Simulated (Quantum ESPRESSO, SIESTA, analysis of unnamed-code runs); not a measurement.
# Where Mg_Al puts its levels in AlAs (F-43m) (SIESTA), part 2 of 3

Question: at which Fermi levels does Mg_Al in AlAs (F-43m) change its charge? Model: a cell of 54 host atoms with 1 Al taken out and 1 Mg put in.

SIESTA 5.4.2; SIESTA numerical-orbital DFT, PBEsol, DZP basis, PseudoDojo 0.4.1 potentials converted to PSML; charged supercells in a uniform background, point-charge correction with alignment at far sites.

So far. Step 2 (Band edges): The gap at this level is 1.52 eV.

**3. Relaxing each charge state**

Level of this step: SIESTA numerical-orbital DFT, PBEsol, DZP basis, PseudoDojo 0.4.1 potentials converted to PSML; relaxation of all atoms of a defect supercell (SIESTA).

Each state starts from the atoms near the defect displaced at random, so that no symmetry of the ideal site is imposed. An odd electron count needs spin polarisation, and the total moment is held fixed to keep the state apart from its neighbours in spin. Charge 0 is shown in full.

defect.fdf reads:

```
SystemName                      MgAl26As27
SystemLabel                     defect
NumberOfSpecies                 3
NumberOfAtoms                   54
%block ChemicalSpeciesLabel
  1   13 Al
  2   33 As
  3   12 Mg
%endblock ChemicalSpeciesLabel
LatticeConstant                 1.0 Ang
%block LatticeVectors
     0.007860000     8.549952000     8.549952000
     8.549952000     0.007860000     8.549952000
     8.549952000     8.549952000     0.007860000
%endblock LatticeVectors
AtomicCoordinatesFormat         Fractional
%block AtomicCoordinatesAndAtomicSpecies
     0.000022914     0.000022914     0.000022914  1
     0.083308958     0.083308958     0.083308958  2
     0.000022914     0.000022914     0.333356247  1
     0.083308958     0.083308958     0.416642292  2
     0.000352552     0.003864609     0.662291510  1
     0.083308958     0.083308958     0.749975625  2
     0.000022914     0.333356247     0.000022914  1
     0.083308958     0.416642292     0.083308958  2
     0.000022914     0.333356247     0.333356247  1
     0.083308958     0.416642292     0.416642292  2
     0.000022914     0.333356247     0.666689580  1
     0.083308958     0.416642292     0.749975625  2
    -0.001965898     0.669610680     0.002819278  1
     0.083308958     0.749975625     0.083308958  2
     0.000022914     0.666689580     0.333356247  1
     0.083308958     0.749975625     0.416642292  2
     0.002738077     0.666150270     0.662122379  1
     0.087288292     0.750265758     0.745692816  2
     0.333356247     0.000022914     0.000022914  1
     0.416642292     0.083308958     0.083308958  2
     0.331019852    -0.002194644     0.338232837  1
     0.416642292     0.083308958     0.416642292  2
     0.330501364     0.000561113     0.664452190  1
     0.416642292     0.083308958     0.749975625  2
     0.332242561     0.335141092     0.003530925  1
     0.416642292     0.416642292     0.083308958  2
     0.333356247     0.333356247     0.333356247  1
     0.416642292     0.416642292     0.416642292  2
     0.331047718     0.338189691     0.666513976  1
     0.421126794     0.413603890     0.750641321  2
     0.335428882     0.662375622     0.003246019  1
     0.416642292     0.749975625     0.083308958  2
     0.335551380     0.669473435     0.333013741  1
     0.416017312     0.750907057     0.420544405  2
     0.335165299     0.663107620     0.664700702  3
     0.411721478     0.752491932     0.751819637  2
     0.666689580     0.000022914     0.000022914  1
     0.749975625     0.083308958     0.083308958  2
     0.666689580     0.000022914     0.333356247  1
     0.749975625     0.083308958     0.416642292  2
     0.666689580     0.000022914     0.666689580  1
     0.749975625     0.083308958     0.749975625  2
     0.666689580     0.333356247     0.000022914  1
     0.749975625     0.416642292     0.083308958  2
     0.666689580     0.333356247     0.333356247  1
     0.749975625     0.416642292     0.416642292  2
     0.669972564     0.328667740     0.666888002  1
     0.749975625     0.416642292     0.749975625  2
     0.666689580     0.666689580     0.000022914  1
     0.749975625     0.749975625     0.083308958  2
     0.669975651     0.665646840     0.329084588  1
     0.749975625     0.749975625     0.416642292  2
     0.666132387     0.671166221     0.662964927  1
     0.749975625     0.749975625     0.749975625  2
%endblock AtomicCoordinatesAndAtomicSpecies
%block kgrid.MonkhorstPack
    2   0   0  0.50
    0   2   0  0.50
    0   0   2  0.50
%endblock kgrid.MonkhorstPack
XC.Functional                   GGA
XC.Authors                      PBEsol
PAO.BasisSize                   DZP
PAO.EnergyShift                 0.005 Ry
Mesh.Cutoff                     300 Ry
Spin                            polarized
%block DM.InitSpin
    18   0.200
    30   0.200
    34   0.200
    35   0.200
    36   0.200
%endblock DM.InitSpin
Spin.Fix                        true
Spin.Total                      1.0
OccupationFunction              FD
ElectronicTemperature           0.01 eV
MaxSCFIterations                150
SCF.MustConverge                true
SCF.Mixer.Method                Pulay
SCF.Mixer.Weight                0.1
SCF.Mixer.History               10
SCF.DM.Tolerance                3.0e-4
SCF.H.Tolerance                 3.0e-3 eV
WriteForces                     true
Charge.Mulliken                 end
SaveRho                         true
SaveElectrostaticPotential      true
Charge.Hirshfeld                end
Charge.Voronoi                  end
MD.TypeOfRun                    Broyden
MD.Steps                        90
MD.MaxForceTol                  0.04 eV/Ang
MD.MaxDispl                     0.15 Ang
WriteCoorStep                   true
AtomCoorFormatOut               Fractional
```

Run with:

```
OMP_NUM_THREADS=1 siesta defect.fdf > defect.out
```

The log of the run:

```text
Version         : 5.4.2

                           ***********************
                           *  WELCOME TO SIESTA  *
                           ***********************

[...]
reinit: Reading from file defect.fdf

reinit: -----------------------------------------------------------------------
reinit: System Name: MgAl26As27
reinit: -----------------------------------------------------------------------
reinit: System Label: defect
reinit: -----------------------------------------------------------------------

[...]
initatom: Reading input for the pseudopotentials and atomic orbitals ----------
Species number:   1 Atomic number:   13 Label: Al
Species number:   2 Atomic number:   33 Label: As
Species number:   3 Atomic number:   12 Label: Mg

[... pseudopotential checks and orbital generation ...]

prinput: Basis input

PAO.BasisType split

%block ChemicalSpeciesLabel
    1   13 Al                      # Species index, atomic number, species label
    2   33 As                      # Species index, atomic number, species label
    3   12 Mg                      # Species index, atomic number, species label
%endblock ChemicalSpeciesLabel

%block PAO.Basis                 # Define Basis set
# WARNING: This information might be incomplete!
Al                    2                    # Species label, number of l-shells
 n=3   0   2                         # n, l, Nzeta
   6.641      4.635
   1.000      1.000
 n=3   1   2 P   1                   # n, l, Nzeta, Polarization, NzetaPol
   8.738      6.223
   1.000      1.000
As                    4                    # Species label, number of l-shells
 n=4   0   2                         # n, l, Nzeta
   5.233      3.543
   1.000      1.000
 n=4   1   2                         # n, l, Nzeta
   6.885      4.743
   1.000      1.000
 n=3   2   1                         # n, l, Nzeta
   2.743
   1.000
 n=4   2   1                         # n, l, Nzeta
   6.885
   1.000
Mg                    4                    # Species label, number of l-shells
 n=2   0   1                         # n, l, Nzeta
   2.491
   1.000
 n=3   0   2                         # n, l, Nzeta
   7.764      5.512
   1.000      1.000
 n=2   1   1                         # n, l, Nzeta
   2.793
   1.000
 n=3   1   1                         # n, l, Nzeta
   7.764
   1.000
%endblock PAO.Basis

prinput: ----------------------------------------------------------------------

coor:   Atomic-coordinates input format  =     Fractional

[...]
siesta: System type = bulk

initatomlists: Number of atoms, orbitals, and projectors:     54   833   962

[... echo of the settings ...]

siesta: k-grid: Number of k-points = 4
siesta: k-points from Monkhorst-Pack grid
siesta: k-cutoff (effective) =    12.080 Ang
siesta: k-point supercell and displacements
siesta: k-grid:     2     0     0      0.500
siesta: k-grid:     0     2     0      0.500
siesta: k-grid:     0     0     2      0.500

diag: Algorithm                                     = D&C
diag: Absolute tolerance                            =  0.100E-15
diag: Orthogonalization factor                      =  0.100E-05

superc: Internal auxiliary supercell:     3 x     3 x     3  =      27
superc: Number of atoms, orbitals, and projectors:   1458  22491  25974

                     ====================================
                        Begin Broyden opt. move =      0
                     ====================================

[...]
superc: Internal auxiliary supercell:     3 x     3 x     3  =      27
superc: Number of atoms, orbitals, and projectors:   1458  22491  25974

outcell: Unit cell vectors (Ang):
        0.007860    8.549952    8.549952
        8.549952    0.007860    8.549952
        8.549952    8.549952    0.007860

outcell: Cell vector modules (Ang)   :   12.091461   12.091461   12.091461
outcell: Cell angles (23,13,12) (deg):     59.9392     59.9392     59.9392
outcell: Cell volume (Ang**3)        :   1248.3080
[...]
Initializing Density Matrix...

[...]
DM filled with atomic data (user-defined):

InitMesh: MESH = 108 x 108 x 108 = 1259712
InitMesh: Mesh cutoff (required, used) =   300.000   330.434 Ry

[...]
iscf     Eharris(eV)        E_KS(eV)     FreeEng(eV)     dDmax     Ef_up Ef_dn(eV) dHmax(eV)
   scf:    1   -81045.624839   -81085.311409   -81085.315916  0.871784 -5.426659 -5.785092  3.634914
[...]
scf:    2   -81086.376849   -81085.869139   -81085.873573  0.005315 -5.366302 -5.719417  3.456424
[...]
scf:    3   -81087.080358   -81086.547566   -81086.552144  0.011843 -5.251297 -5.594436  2.605551
[...]
scf:    4   -81086.921067   -81086.770237   -81086.774914  0.012063 -5.171804 -5.516408  1.071713
[...]
scf:    5   -81086.792873   -81086.782859   -81086.787472  0.003686 -5.151551 -5.496114  0.674174
[...]
scf:    6   -81086.795326   -81086.789612   -81086.794080  0.005011 -5.136169 -5.480436  0.191530
[...]
scf:    7   -81086.792563   -81086.791314   -81086.795828  0.002983 -5.128158 -5.470774  0.057098
[...]
scf:    8   -81086.791505   -81086.791428   -81086.795945  0.000401 -5.127387 -5.469577  0.040935
[...]
scf:    9   -81086.791489   -81086.791463   -81086.795985  0.000142 -5.125888 -5.468259  0.031642
[...]
scf:    1   -81087.415182   -81087.302992   -81087.307651  0.039824 -5.126500 -5.463236  0.070915
[...]
scf:    2   -81087.259063   -81087.289948   -81087.294721  0.001670 -5.123978 -5.459462  0.271514
[...]
scf:    3   -81087.306942   -81087.304051   -81087.308742  0.001366 -5.126091 -5.462564  0.016563
[...]
scf:    4   -81087.304114   -81087.304087   -81087.308773  0.000070 -5.126755 -5.462576  0.005467
[...]
scf:    5   -81087.304096   -81087.304093   -81087.308781  0.000041 -5.126324 -5.462473  0.001630
     spin moment: {S} , |S| = {        0.0        0.0    1.00000 }     1.00000

SCF Convergence by DM+H criterion
[...]
SCF cycle converged after 5 iterations

[...]
siesta: E_KS(eV) =           -81087.3041

siesta: Atomic forces (eV/Ang):
     1   -0.007480   -0.002821    0.004233
     2    0.004624   -0.007600   -0.002230
     3    0.001876    0.005813    0.005270
     4    0.004718    0.006738   -0.000486
     5    0.018555    0.001838   -0.004526
     6    0.002183    0.008081    0.014055
     7   -0.004966   -0.006781    0.005623
     8   -0.008319    0.012237   -0.013055
     9   -0.003053    0.005900   -0.003516
    10    0.001228    0.000763    0.006565
[...]
50    0.008798    0.003440   -0.007204
    51    0.017971    0.009348    0.004676
    52    0.008007    0.011609    0.011324
    53   -0.009286    0.031499    0.002854
    54    0.022044   -0.001842   -0.003730
   Tot    0.014134   -0.031918   -0.008392
   Max    0.038125
   Res    0.012998    sqrt( Sum f_i^2 / 3N )
   Max    0.038125    constrained

Stress tensor Voigt[x,y,z,yz,xz,xy] (kbar):       -4.44       -4.30       -4.43       -1.39       -1.26       -1.48
[...]
outcoor: Relaxed atomic coordinates (fractional):
    0.00039774   -0.00020413   -0.00022551   1       1  Al
    0.08348629    0.08351631    0.08298300   2       2  As
    0.00011697   -0.00026633    0.33329932   1       3  Al
    0.08327844    0.08366086    0.41599703   2       4  As
    0.00013592    0.00015174    0.66620031   1       5  Al
    0.08291064    0.08357126    0.74962441   2       6  As
    0.00033518    0.33389119   -0.00031771   1       7  Al
    0.08316924    0.41791900    0.08261481   2       8  As
    0.00012719    0.33390403    0.33277477   1       9  Al
    0.08323063    0.41666839    0.41666983   2      10  As
   -0.00044625    0.33388157    0.66697555   1      11  Al
    0.08348316    0.41714033    0.74960103   2      12  As
   -0.00006307    0.66844841   -0.00111953   1      13  Al
    0.08410914    0.74972186    0.08304853   2      14  As
    0.00009660    0.66698702    0.33331803   1      15  Al
    0.08448013    0.74979010    0.41586857   2      16  As
   -0.00061309    0.66777549    0.66629369   1      17  Al
    0.07356093    0.75336609    0.75206506   2      18  As
    0.33393931    0.00033926   -0.00073777   1      19  Al
    0.41611948    0.08310704    0.08399860   2      20  As
[...]
0.33467135    0.66494431    0.66790386   3      35  Mg
[...]
0.66614072    0.33358444    0.33365527   1      45  Al
    0.75003555    0.41646928    0.41663569   2      46  As
    0.66868310    0.33166001    0.66699643   1      47  Al
    0.74934815    0.41831816    0.74915927   2      48  As
    0.66683151    0.66712131   -0.00088685   1      49  Al
    0.75027900    0.75026838    0.08226561   2      50  As
    0.66784439    0.66686355    0.33181671   1      51  Al
    0.74979960    0.74977930    0.41662643   2      52  As
    0.66407804    0.66940152    0.66741953   1      53  Al
    0.75024507    0.74976860    0.74902710   2      54  As

[...]
siesta: Final energy (eV):
siesta:  Band Struct. =  -13330.595789
siesta:       Kinetic =   57455.771138
siesta:       Hartree =   28320.324945
[...]
siesta:         Exch. =  -17172.017651
siesta:         Corr. =   -1082.376874
[...]
siesta:   Exch.-corr. =  -18254.394525
siesta:  Ion-electron = -114642.583128
siesta:       Ion-ion =  -33966.422523
[...]
siesta:         Total =  -81087.304093
siesta:      Fermi_up =      -5.126324
siesta:      Fermi_dn =      -5.462473

siesta: Stress tensor (static) (eV/Ang**3):
siesta:    -0.002773   -0.000926   -0.000790
siesta:    -0.000926   -0.002683   -0.000869
siesta:    -0.000789   -0.000869   -0.002762

siesta: Cell volume =       1248.307959 Ang**3

siesta: Pressure (static):
siesta:                Solid            Molecule  Units
siesta:           0.00002983          0.00002876  Ry/Bohr**3
siesta:           0.00273916          0.00264098  eV/Ang**3
siesta:           4.38862082          4.23132114  kBar

[...]
mulliken: Qtot =      247.000

[...]
mulliken: Qtot =      246.000

Mulliken Atomic Populations:
Atom #   charge [q] valence [e]      Sz [e]  Species
     1    -0.456156    3.456156    0.002882  Al
     2     0.454542   14.545458    0.011994  As
     3    -0.458068    3.458068    0.002636  Al
     4     0.469600   14.530400    0.013024  As
     5    -0.465103    3.465103    0.015749  Al
     6     0.469426   14.530574    0.012176  As
     7    -0.457899    3.457899    0.002701  Al
     8     0.470170   14.529830    0.013391  As
     9    -0.467493    3.467493    0.003833  Al
    10     0.462698   14.537302    0.009081  As
    11    -0.469345    3.469345    0.004853  Al
    12     0.468078   14.531922    0.012514  As
    13    -0.467580    3.467580    0.014586  Al
    14     0.469674   14.530326    0.011933  As
    15    -0.469883    3.469883    0.004892  Al
    16     0.468689   14.531311    0.011767  As
    17    -0.467782    3.467782    0.008385  Al
    18     0.229447   14.770553    0.105554  As
    19    -0.462961    3.462961    0.004124  Al
    20     0.467473   14.532527    0.048937  As
[...]
35     0.418022    9.581978    0.027530  Mg
[...]
45    -0.457801    3.457801    0.002696  Al
    46     0.470031   14.529969    0.013152  As
    47    -0.467622    3.467622    0.015714  Al
    48     0.470182   14.529818    0.012018  As
    49    -0.462347    3.462347    0.004064  Al
    50     0.467868   14.532132    0.045836  As
    51    -0.467317    3.467317    0.014641  Al
    52     0.469656   14.530344    0.011719  As
    53    -0.464638    3.464638    0.007791  Al
    54     0.472432   14.527568    0.028888  As
 Total    -0.000000                1.000000

[...]
Job completed
```

The steps and moves of this run count from the displaced start.

Step by step:

| step | energy less that of the first step (eV) | largest force (eV/Å) |
| --- | --- | --- |
| 0 | 0.0000 | 1.6734 |
| 1 | -0.2391 | 1.1476 |
| 2 | -0.4724 | 0.2855 |
| 3 | -0.4932 | 0.1639 |
| 4 | -0.5087 | 0.0728 |
| 5 | -0.5126 | 0.0531 |

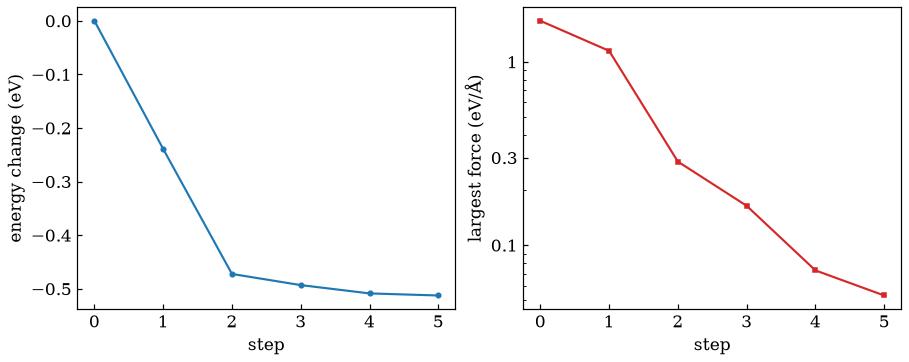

Energy and largest force along the relaxation.

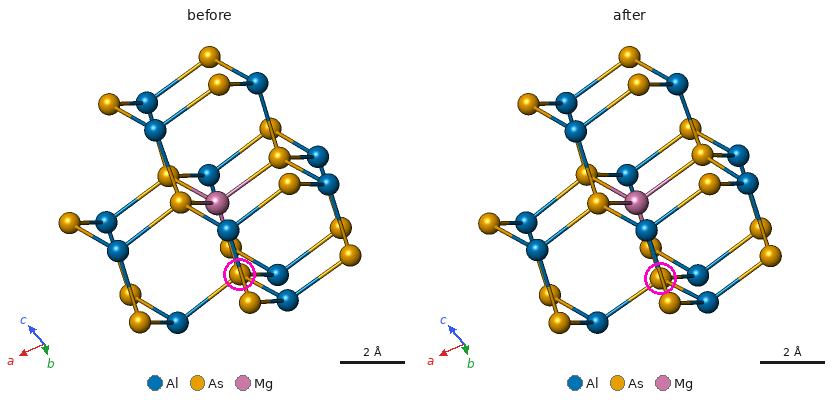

Before and after: the atoms that start within 5 Å of the centre. As34, which moves most, is ringed if it is among them.

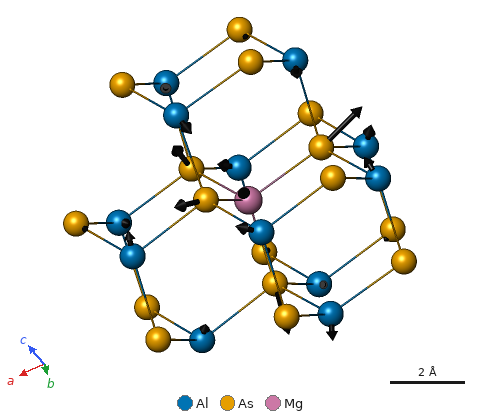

Displacements in the relaxation near the centre, exaggerated; the longest in the cell stands for 0.14 Å.

The atoms that moved most (Å):

| atom | dx | dy | dz | length |
| --- | --- | --- | --- | --- |
| As34 | -0.099 | -0.074 | 0.061 | 0.138 |
| As18 | 0.081 | -0.063 | -0.091 | 0.137 |
| As30 | -0.053 | 0.042 | -0.082 | 0.106 |
| As36 | 0.021 | 0.069 | 0.059 | 0.093 |
| Al23 | 0.019 | 0.055 | 0.017 | 0.061 |
| Al31 | 0.014 | -0.033 | 0.039 | 0.053 |
| Al29 | -0.036 | 0.034 | -0.018 | 0.052 |
| Al17 | 0.049 | 0.007 | -0.015 | 0.052 |

Neighbours of Mg35 at the end:

| atom | distance (Å) |
| --- | --- |
| As36 | 2.541 |
| As34 | 2.575 |
| As18 | 2.576 |
| As30 | 2.581 |
| Al53 | 4.007 |
| Al29 | 4.019 |
| Al13 | 4.021 |
| Al25 | 4.021 |
| Al31 | 4.030 |
| Al47 | 4.031 |
| Al33 | 4.037 |
| Al23 | 4.037 |
| Al21 | 4.041 |
| Al51 | 4.043 |
| Al5 | 4.045 |
| Al17 | 4.047 |

Energies on the run's own zero. States near gap, by row:

| spin | k | band | energy (eV) | filled by count |
| --- | --- | --- | --- | --- |
| up | 0 | 243 | -5.915 | 1 |
| up | 0 | 244 | -5.769 | 1 |
| up | 0 | 245 | -5.766 | 1 |
| up | 0 | 246 | -5.414 | 1 |
| up | 0 | 247 | -5.41 | 1 |
| up | 0 | 248 | -3.291 | 0 |
| up | 0 | 249 | -3.288 | 0 |
| up | 0 | 250 | -3.284 | 0 |
| up | 0 | 251 | -3.098 | 0 |
| up | 1 | 243 | -5.962 | 1 |
| up | 1 | 244 | -5.932 | 1 |
| up | 1 | 245 | -5.811 | 1 |
| up | 1 | 246 | -5.643 | 1 |
| up | 1 | 247 | -5.52 | 1 |
| up | 1 | 248 | -3.602 | 0 |
| up | 1 | 249 | -2.901 | 0 |
| up | 1 | 250 | -2.892 | 0 |
| up | 1 | 251 | -2.716 | 0 |
| down | 0 | 242 | -5.946 | 1 |
| down | 0 | 243 | -5.89 | 1 |
| down | 0 | 244 | -5.724 | 1 |
| down | 0 | 245 | -5.719 | 1 |
| down | 0 | 246 | -5.354 | 1 |
| down | 0 | 247 | -5.346 | 0 |
| down | 0 | 248 | -3.287 | 0 |
| down | 0 | 249 | -3.283 | 0 |
| down | 0 | 250 | -3.279 | 0 |
| down | 1 | 242 | -6.048 | 1 |
| down | 1 | 243 | -5.939 | 1 |
| down | 1 | 244 | -5.911 | 1 |
| down | 1 | 245 | -5.769 | 1 |
| down | 1 | 246 | -5.614 | 1 |
| down | 1 | 247 | -5.454 | 0 |
| down | 1 | 248 | -3.598 | 0 |
| down | 1 | 249 | -2.895 | 0 |
| down | 1 | 250 | -2.886 | 0 |

The states that were run, at 2×2×2 shifted by half a step, on 1 MPI rank of Arm Neoverse V1, shared host:

| charge | moment (μB) | outcome | structures computed | largest displacement of a host atom from its site (Å) | lowest empty less highest filled level (eV) |
| --- | --- | --- | --- | --- | --- |
| −1 | 0 | converged | 8 | 0.10 | 1.72 |
| +1 | 0 | converged | 9 | 0.15 | -0.11 |
| 0 | 1 | converged | 6 | 0.13 | -0.11 |
| +1 | 2 | converged | 8 | 0.15 | -0.15 |

At charge +1 (moment 0 μB), 0 and +1 (moment 2 μB) filled and empty levels, counted over both spins and all k-points, touch or overlap: the last carrier shares a level or a band, or the held moment keeps an electron of one spin above an empty level of the other.

Against the host's sites the lattice moves most at charge +1 (0.15 Å); the smallest move among the states is 0.10 Å.

[end of part 2 of 3]

[Logs are printed without paths, hosts, clocks, repeated set-up lines and the standing remarks that a program may print on its own settings, such as how far it seeks lower states.]

[Hosts, paths, dates, database ids (printed as entryN), source tags and the programs' standing remarks are cut or masked in the printed files.]

[For some hosts the program warned that the k-mesh of the response run may be too coarse for force constants and the static dielectric constant; such warnings are not shown here.]

[Charge tables in the logs are Mulliken or Hirshfeld populations, whose sizes and signs can differ; where basis functions stand at a vacancy, SIESTA counts their charge against the missing atom's valence.]

[In relaxation paths of CP2K, step 0 can be the structure after the first move, since the trajectory file begins there, and the last row can be the final structure solved once more.]

[This study's Quantum ESPRESSO runs used version 7.5.]
